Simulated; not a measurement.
Input file:

```
crystal:
  lattice:
    - [0.0, 2.11, 2.11]
    - [2.11, 0.0, 2.11]
    - [2.11, 2.11, 0.0]
  atoms:
    - { symbol: Ta, position: [0.0, 0.0, 0.0] }
hamiltonian:
  xc: pbe
  pseudopotentials: { kind: paw }
kpoints:
  mp_grid: { grid: [11, 11, 11] }
scf:
  occupations: { method: gaussian, width: 0.018 }
output:
  forces: true
  stress: true
  eigenvalues: true
  write_density: true
  write_potential: true
  elf: true
  volumetric_format: npy
```

Run with:

```sh
dft run input.yaml --threads 2 --pin off --max-ram 5632MiB --backend cpu --events-out ev --progress --plain --runs-dir out
```

Below, planes, directions and counts refer to the conventional cell (a = 4.22 Å, b = 4.22 Å, c = 4.22 Å, α = 90.00°, β = 90.00°, γ = 90.00°).

Space group Fm-3m.

All numbers below come from Kohn-Sham DFT of a periodic cell, PBE, built-in PAW.

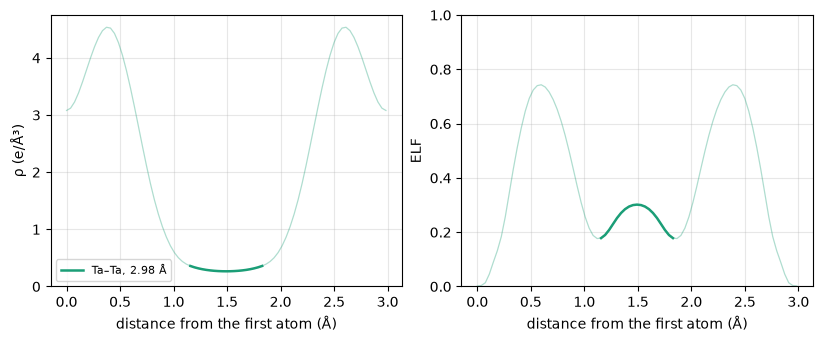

Ta. Valence electron density and electron localisation function along straight lines between neighbouring atoms. Thin, pale parts lie inside the atomic spheres.

The density is the valence pseudo-density of a PAW calculation; it isn't the true density close to the nuclei.

> What can be read from the curves?

Ta–Ta (2.98 Å): ρ is about 0.27 e/Å³ halfway; the ELF is about 0.30 at the midpoint.

Time and hardware: the PBE single point behind this took 0.74 s on 2 threads of Arm Neoverse V1, with a peak memory of 0.26 GiB. The host was shared, so the time is rough. The program was a development build.
